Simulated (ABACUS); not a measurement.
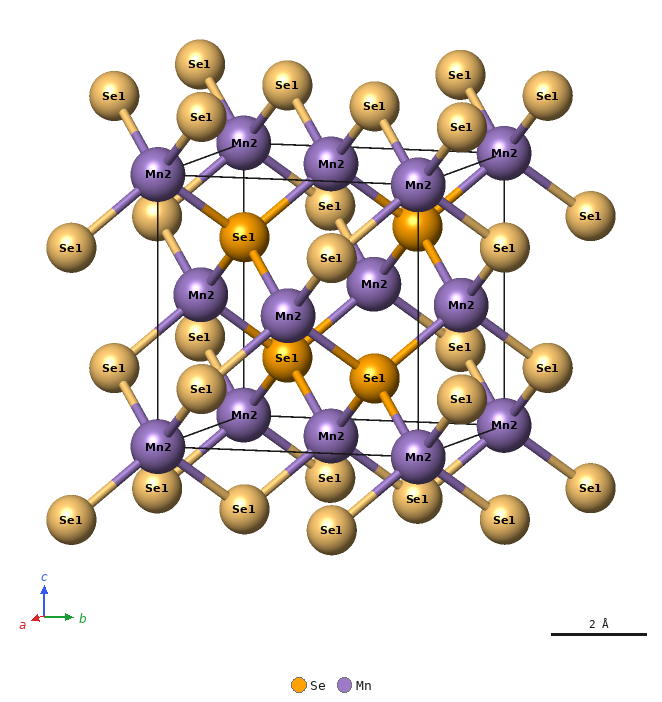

Figure 1. The structure (ball-and-stick view of the cell 4 times as large as that of the calculation, set on its symmetry axes, seen slightly off an axis; neighbours outside the cell are drawn fainter; atoms are numbered from 1 in the order of the input). Near neighbours in the crystal (not all of them lie inside the picture): Se has 4 Mn at 2.52 Å; Mn has 4 Se at 2.52 Å.

## Band-structure run of MnSe (part 1 of 2)

MnSe (F-43m, 2 atoms in the cell), computed with Kohn-Sham DFT of a periodic cell, LDA, PseudoDojo NC SR 0.4.1 LDA stringent, spin-polarised (ABACUS 3.10.1).

The structure derives from an entry of the Crystallography Open Database.

## What the program printed
```
ABACUS v3.10.1

               Atomic-orbital Based Ab-initio Computation at UStc

 ------------------------------------------------------------------------------------

 READING GENERAL INFORMATION
                           global_out_dir = OUT.MnSe/
                           global_in_card = INPUT
                               pseudo_dir = ./
                              orbital_dir =
                                    DSIZE = 4
                                    GSIZE = 1

 READING UNITCELL INFORMATION
                                    ntype = 2
                  lattice constant (Bohr) = 1.88973
              lattice constant (Angstrom) = 1

 READING ATOM TYPE 1
                               atom label = Se
                      L=0, number of zeta = 1
                      L=1, number of zeta = 1
                      L=2, number of zeta = 1
             number of atom for this type = 1
               magnetization of element 1 = 0

 READING ATOM TYPE 2
                               atom label = Mn
                      L=0, number of zeta = 1
                      L=1, number of zeta = 1
                      L=2, number of zeta = 1
             number of atom for this type = 1
               magnetization of element 2 = 4

                        TOTAL ATOM NUMBER = 2
DIRECT COORDINATES
    atom                   x                   y                   z     mag                  vx                  vy                  vz
taud_Se1            0.7500000000        0.7500000000        0.7500000000  0.0000        0.0000000000        0.0000000000        0.0000000000
taud_Mn1            0.0000000000        0.0000000000        0.0000000000  4.0000        0.0000000000        0.0000000000        0.0000000000

                          Volume (Bohr^3) = 332.587
                             Volume (A^3) = 49.2843

 Lattice vectors: (Cartesian coordinate: in unit of a_0)
                   +0               +2.91               +2.91
                +2.91                  +0               +2.91
                +2.91               +2.91                  +0
 Reciprocal vectors: (Cartesian coordinate: in unit of 2 pi/a_0)
            -0.171821           +0.171821           +0.171821
            +0.171821           -0.171821           +0.171821
            +0.171821           +0.171821           -0.171821
 The esolver type has been set to : ksdft_pw

                PAO radial cut off (Bohr) = 10

 Read in pseudopotential file is Se.upf
                     pseudopotential type = NC
          exchange-correlation functional = SLAPWNOGXNOGC
                 nonlocal core correction = 1
                        valence electrons = 24
                                     lmax = 2
                           number of zeta = 5
                     number of projectors = 6
                           L of projector = 0
                           L of projector = 0
                           L of projector = 1
                           L of projector = 1
                           L of projector = 2
                           L of projector = 2
 XC functional updated to : pz
          exchange-correlation functional = PZ
                PAO radial cut off (Bohr) = 10

 Read in pseudopotential file is Mn.upf
                     pseudopotential type = NC
          exchange-correlation functional = SLA PW NOGXNOGC
                 nonlocal core correction = 1
                        valence electrons = 15
                                     lmax = 2
                           number of zeta = 4
                     number of projectors = 6
                           L of projector = 0
                           L of projector = 0
                           L of projector = 1
                           L of projector = 1
                           L of projector = 2
                           L of projector = 2
 XC functional updated to : pz
          exchange-correlation functional = PZ
     initial pseudo atomic orbital number = 23
 The readin total magnetization is 4

 SETUP THE ELECTRONS NUMBER
            electron number of element Se = 24
      total electron number of element Se = 24
            electron number of element Mn = 15
      total electron number of element Mn = 15
            AUTOSET number of electrons:  = 39
                           occupied bands = 20
                                   NBANDS = 32
                                   NLOCAL = 18

%%%%%%%%%%%%%%%%%%%%%%%%%%%%%%%%%%%%%%%%%%%%%%%%%%%%%%%%%%%%%%%%%%%%%%%%%%%%%%%%%%%%%%%%%%%%%%%%%%%%%%%%%%
 Warning: the number of valence electrons in pseudopotential > 6 for Se: [Ar] 3d10 4s2 4p4
 Warning: the number of valence electrons in pseudopotential > 7 for Mn: [Ar] 3d5 4s2
 Pseudopotentials with additional electrons can yield (more) accurate outcomes, but may be less efficient.
 If you're confident that your chosen pseudopotential is appropriate, you can safely ignore this warning.
%%%%%%%%%%%%%%%%%%%%%%%%%%%%%%%%%%%%%%%%%%%%%%%%%%%%%%%%%%%%%%%%%%%%%%%%%%%%%%%%%%%%%%%%%%%%%%%%%%%%%%%%%%

 SETUP THE PLANE WAVE BASIS
 energy cutoff for charge/potential (unit:Ry) = 524
            fft grid for charge/potential = [ 60, 60, 60 ]
                        fft grid division = [ 1, 1, 1 ]
        big fft grid for charge/potential = [ 60, 60, 60 ]
                                     nbxx = 216000
                                     nrxx = 216000

 SETUP PLANE WAVES FOR CHARGE/POTENTIAL
                    number of plane waves = 67337
                         number of sticks = 2185

 PARALLEL PW FOR CHARGE/POTENTIAL
     PROC   COLUMNS(POT)             PW
        1           2185          67337
 --------------- sum -------------------
        1           2185          67337
                            number of |g| = 538
                                  max |g| = 47.3542
                                  min |g| = 0

----------- Double Check Mixing Parameters Begin ------------
mixing_type: broyden
mixing_beta: 0.4
mixing_gg0: 1
mixing_gg0_min: 0.1
mixing_beta_mag: 1.6
mixing_gg0_mag: 0
mixing_ndim: 8
----------- Double Check Mixing Parameters End ------------

 LATTICE VECTORS: (CARTESIAN COORDINATE: IN UNIT OF A0)
                   +0               +2.91               +2.91
                +2.91                  +0               +2.91
                +2.91               +2.91                  +0
                       right hand lattice = 1
                                   NORM_A = 4.11536
                                   NORM_B = 4.11536
                                   NORM_C = 4.11536
                           ALPHA (DEGREE) = 60
                           BETA  (DEGREE) = 60
                           GAMMA (DEGREE) = 60

 The lattice vectors have been changed (STRU_SIMPLE.cif)

(for optimal symmetric configuration:)
                             BRAVAIS TYPE = 3
                     BRAVAIS LATTICE NAME = 03. Cubic F (face-centered)
                                    ibrav = 3
                                    IBRAV = 3
                                  BRAVAIS = FACE CENTERED CUBIC
                       LATTICE CONSTANT A = 5.82
Original cell was already a primitive cell.
                        ROTATION MATRICES = 48
              PURE POINT GROUP OPERATIONS = 24
                   SPACE GROUP OPERATIONS = 24
                                       C2 = 3
                                       C3 = 8
                                       C4 = 0
                                       C6 = 0
                                       S1 = 6
                                       S3 = 0
                                       S4 = 6
                                       S6 = 0
                              POINT GROUP = T_d
                                       C2 = 3
                                       C3 = 8
                                       C4 = 0
                                       C6 = 0
                                       S1 = 6
                                       S3 = 0
                                       S4 = 6
                                       S6 = 0
               POINT GROUP IN SPACE GROUP = T_d

 SETUP K-POINTS
                                    nspin = 2
                   Input type of k points = Monkhorst-Pack(Gamma)
                                   nkstot = 216
                       right hand lattice = 1
(for reciprocal lattice: )
                             BRAVAIS TYPE = 2
                     BRAVAIS LATTICE NAME = 02. Cubic I (body-centered)
                                    ibrav = 2
                       right hand lattice = 1
(for k-lattice: )
                             BRAVAIS TYPE = 2
                     BRAVAIS LATTICE NAME = 02. Cubic I (body-centered)
                                    ibrav = 2
                       right hand lattice = 1
                        ROTATION MATRICES = 48
                               nkstot_ibz = 16
K-POINTS REDUCTION ACCORDING TO SYMMETRY
     IBZ    DIRECT_X    DIRECT_Y    DIRECT_Z  WEIGHT  ibz2bz
       1  0.00000000  0.00000000  0.00000000  0.0046       0
       2  0.16666667  0.16666667  0.16666667  0.0370       1
       3  0.33333333  0.33333333  0.33333333  0.0370       2
       4  0.50000000  0.50000000  0.50000000  0.0185       3
       5  0.16666667  0.16666667  0.00000000  0.0278       7
       6  0.33333333  0.33333333  0.16666667  0.1111       8
       7  0.50000000  0.50000000  0.33333333  0.1111       9
       8  0.50000000  0.33333333  0.33333333  0.1111      10
       9  0.33333333  0.16666667  0.16666667  0.0556      11
      10  0.33333333  0.33333333  0.00000000  0.0278      14
      11  0.50000000  0.50000000  0.16666667  0.1111      15
      12 -0.33333333  0.33333333  0.33333333  0.0556      16
      13  0.50000000  0.50000000  0.00000000  0.0139      21
      14  0.50000000  0.33333333  0.16666667  0.1111      51
      15  0.50000000  0.33333333 -0.33333333  0.1111      52
      16  0.50000000  0.33333333 -0.16666667  0.0556      58

                               nkstot now = 16
[... K-POINTS DIRECT COORDINATES: 16 rows ...]

           k-point number in this process = 4
       minimum distributed K point number = 4
[... stars of the k points ...]
                             nks(nspin=2) = 8
                          nkstot(nspin=2) = 32

[... K-POINTS CARTESIAN COORDINATES: 8 rows ...]

[... K-POINTS DIRECT COORDINATES: 8 rows ...]

 SETUP PLANE WAVES FOR WAVE FUNCTIONS
     energy cutoff for wavefunc (unit:Ry) = 131
              fft grid for wave functions = [ 60, 60, 60 ]
                    number of plane waves = 9577
                         number of sticks = 595

 PARALLEL PW FOR WAVE FUNCTIONS
     PROC   COLUMNS(POT)             PW
        1            595           9577
 --------------- sum -------------------
        1            595           9577

 SETUP NONLOCAL PSEUDOPOTENTIALS IN PLANE WAVE BASIS
 Se non-local projectors:
 projector 1 L=0
 projector 2 L=0
 projector 3 L=1
 projector 4 L=1
 projector 5 L=2
 projector 6 L=2
 Mn non-local projectors:
 projector 1 L=0
 projector 2 L=0
 projector 3 L=1
 projector 4 L=1
 projector 5 L=2
 projector 6 L=2
      TOTAL NUMBER OF NONLOCAL PROJECTORS = 36

 Init Non-Local PseudoPotential table :
 Init Non-Local-Pseudopotential done.

                                     npwx = 8424

 Make real space PAO into reciprocal space.
       max mesh points in Pseudopotential = 1001
     dq(describe PAO in reciprocal space) = 0.01
                                    max q = 1378

 number of pseudo atomic orbitals for Se is 5
WARNING: norm of atomic wavefunction # 5 of atomic type Se is 0.999992, renormalized

 number of pseudo atomic orbitals for Mn is 4
WARNING: norm of atomic wavefunction # 4 of atomic type Mn is 0.999895, renormalized

 -------------------------------------------
 SELF-CONSISTENT
 -------------------------------------------
                                 init_chg = atomic

 PW ALGORITHM --------------- ION=   1  ELEC=   1--------------------------------

 Notice: Threshold on eigenvalues was too large.
 hsover_error=0.39 > DRHO=0.069615
 Origin diag ethr = 0.01
 New diag ethr = 0.0001785
          total magnetism (Bohr mag/cell) = 4.46753
       absolute magnetism (Bohr mag/cell) = 4.46753
                        nelec for spin up = 21.7338
                      nelec for spin down = 17.2662

 Density error is 0.0698881691526
                          Error Threshold = 0.000178499949775
----------------------------------------------------------
     Energy           Rydberg                 eV
----------------------------------------------------------
 E_KohnSham     -901.9557975425      -12271.7381907119
 E_Harris       -897.8268903960      -12215.5615270074
 E_Fermi        0.5566243801         7.5732632144
----------------------------------------------------------

 PW ALGORITHM --------------- ION=   1  ELEC=   2--------------------------------
          total magnetism (Bohr mag/cell) = 4.76710803891
       absolute magnetism (Bohr mag/cell) = 4.7671094247
                        nelec for spin up = 21.8835540195
                      nelec for spin down = 17.1164459805

 Density error is 0.0321105587891
                          Error Threshold = 0.000179200433725
----------------------------------------------------------
     Energy           Rydberg                 eV
----------------------------------------------------------
 E_KohnSham     -901.9703177356      -12271.9357480749
 E_Harris       -901.3041492294      -12262.8720605619
 E_Fermi        0.6267314935         8.5271194283
----------------------------------------------------------

 PW ALGORITHM --------------- ION=   1  ELEC=   3--------------------------------
          total magnetism (Bohr mag/cell) = 4.71734794952
       absolute magnetism (Bohr mag/cell) = 4.71734829303
                        nelec for spin up = 21.8586739748
                      nelec for spin down = 17.1413260252

 Density error is 0.00445122941655
                          Error Threshold = 8.23347661258e-05
----------------------------------------------------------
     Energy           Rydberg                 eV
----------------------------------------------------------
 E_KohnSham     -901.9717447676      -12271.9551638411
 E_Harris       -901.2102143325      -12261.5940107228
 E_Fermi        0.6094287620         8.2917036882
----------------------------------------------------------

 PW ALGORITHM --------------- ION=   1  ELEC=   4--------------------------------
          total magnetism (Bohr mag/cell) = 4.66233651052
       absolute magnetism (Bohr mag/cell) = 4.66233663754
                        nelec for spin up = 21.8311682553
                      nelec for spin down = 17.1688317447

 Density error is 0.00121879645965
                          Error Threshold = 1.14134087604e-05
----------------------------------------------------------
     Energy           Rydberg                 eV
----------------------------------------------------------
 E_KohnSham     -901.9722997491      -12271.9627147517
 E_Harris       -902.0113649617      -12272.4942242368
 E_Fermi        0.6093235797         8.2902726093
----------------------------------------------------------

 PW ALGORITHM --------------- ION=   1  ELEC=   5--------------------------------
          total magnetism (Bohr mag/cell) = 4.68530667842
       absolute magnetism (Bohr mag/cell) = 4.68530673834
                        nelec for spin up = 21.8426533392
                      nelec for spin down = 17.1573466608

 Density error is 9.61119606885e-05
                          Error Threshold = 3.12511912732e-06
----------------------------------------------------------
     Energy           Rydberg                 eV
----------------------------------------------------------
 E_KohnSham     -901.9724829552      -12271.9652073987
 E_Harris       -902.0696506723      -12273.2872420135
 E_Fermi        0.6143899505         8.3592041211
----------------------------------------------------------
```

Command: `OMP_NUM_THREADS=1 mpirun -np 4 abacus > log`.
